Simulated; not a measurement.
# Infrared lines of CsH

CsH, cubic, space group Pm3̄m (No. 221); a = 3.637 Å. The modes were computed with LDA by linear response (a plane-wave cutoff of 1007 eV and 6 × 6 × 6 k-points). Each line is drawn with a width of 6 cm⁻¹, chosen for the plot; the lines are those of transverse modes, and the longitudinal ones of polar modes lie higher.

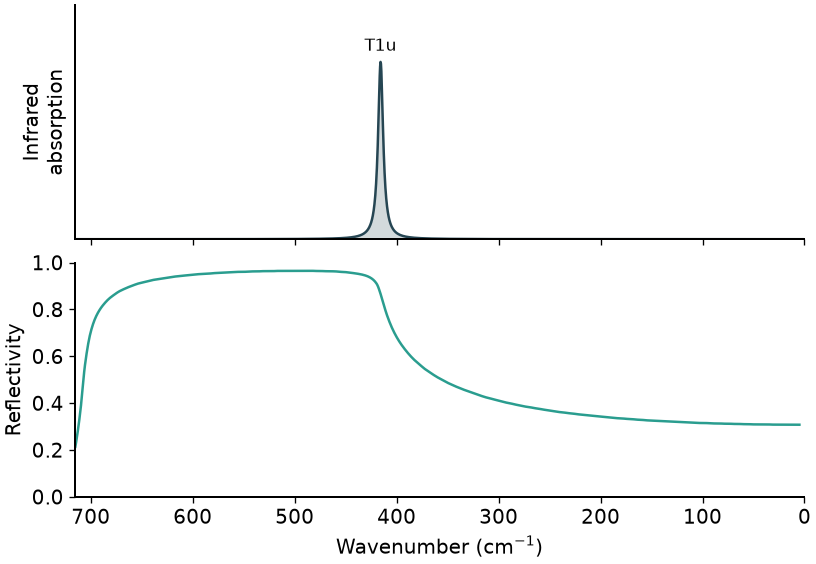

With two atoms in the primitive cell there are 3 optical modes. The two transverse ones lie at 415.7 cm⁻¹; the longitudinal one is lifted by its electric field. The vibrations raise the dielectric constant from 4.20 (electrons alone) to 12.19. By the Lyddane–Sachs–Teller relation the longitudinal partner of the single infrared mode then lies at 708 cm⁻¹. More than 80 % of the light is reflected from about 410 to 690 cm⁻¹: the reststrahlen band. The reflectivity treats each mode as an oscillator whose damping is assumed to be 2 % of its frequency.

The structure is taken as given: this run doesn't tell whether it is the form that the compound takes at room conditions.

Cost of the run (DFPT phonons, LDA, CsH, 2 atoms, k-mesh 6×6×6, cutoff 1006.8 eV): 12 s of wall time on 2 threads of AMD EPYC 9R45 (Zen 5), shared host.
